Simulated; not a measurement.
# Formation energy of V_Mg–V_H in MgH₂

A pair of a Mg vacancy and an H vacancy (V_Mg–V_H) in MgH₂ (P4₂/mnm), in a supercell of 72 atoms. The total energies were computed with PBEsol. Formation energies are given under Mg-rich conditions. The solid line is the lowest formation energy, dotted lines continue each charge state, and the slope is the charge.

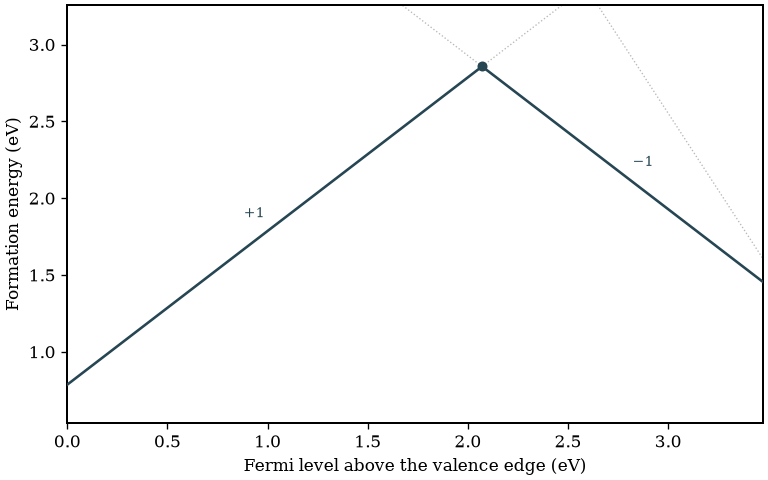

From the valence edge to the conduction edge the lowest charge state goes +1 → −1. The transition level is ε(+1/−1) = 2.07 eV, counted from the valence edge. 0 is never the lowest state: the defect goes from +1 straight to −1, which is called negative-U behaviour. ε(−1/−2) lies less than 0.2 eV outside the gap, too little to rule it out inside.

| charge state | formation energy at the valence edge (eV) | at the conduction edge (eV) |
| --- | --- | --- |
| +1 | 0.79 | 4.26 |
| 0 | 3.63 | 3.63 |
| −1 | 4.93 | 1.45 |
| −2 | 8.55 | 1.61 |

Charge states from +1 to −2 were run. Charged states carry corrections for the periodic images and the potential's zero, of up to 1.35 eV. PBEsol gives a gap of 3.47 eV, probably less than the measured one, and it can misplace deep levels by an eV or more. Each limit is set by that element alone; where another compound of these elements is stable, the true range is narrower.

Measured cost of this study's runs, whether or not they are used above, all on 4 threads of Arm Neoverse V1, shared host:

| run | level | formula | atoms | charge | k-mesh | cutoff | runs | wall time |
| --- | --- | --- | --- | --- | --- | --- | --- | --- |
| relaxation of atoms | PBEsol, spin-polarised | Mg23H47 | 70 | -2 to +1 | 1×1×1 | 420 eV | 4 | 43 s to 6 min each |
| relaxation of atoms | PBEsol | Mg23H47 | 70 | -1 to +1 | 1×1×1 | 420 eV | 2 | 21 s to 4 min each |
| relaxation of atoms | PBEsol | MgH2 | 18 | 0 | 2×2×1 | 420 eV | 1 | 1.1 s |
| SCF and bands | PBEsol | MgH2 | 6 | 0 | 6×6×9 | 420 eV | 2 | 2.6 to 2.7 s each |
| SCF and fields at the nuclei, from a saved state | PBEsol, spin-polarised | Mg23H47 | 70 | -2 to +1 | 2×2×2 | 420 eV | 4 | 89 s to 1.8 min each |
| SCF, from a saved state | PBEsol, spin-polarised | Mg23H47 | 70 | 0 | 2×2×2 | 420 eV | 5 | 77 to 95 s each |
| SCF, from a saved state | PBEsol | Mg23H47 | 70 | -1 to +1 | 2×2×2 | 420 eV | 2 | 38 to 41 s each |
| SCF | PBEsol | MgH2 | 18 | 0 | 4×4×2 | 420 eV | 1 | 0.69 s |
| place-levels (post-processing) | PBEsol | Mg23H47 | 70 | 0 | – | – | 1 | 0.69 s |

Each time is that of one step. Some steps read the files of earlier runs, which need not all be listed here.
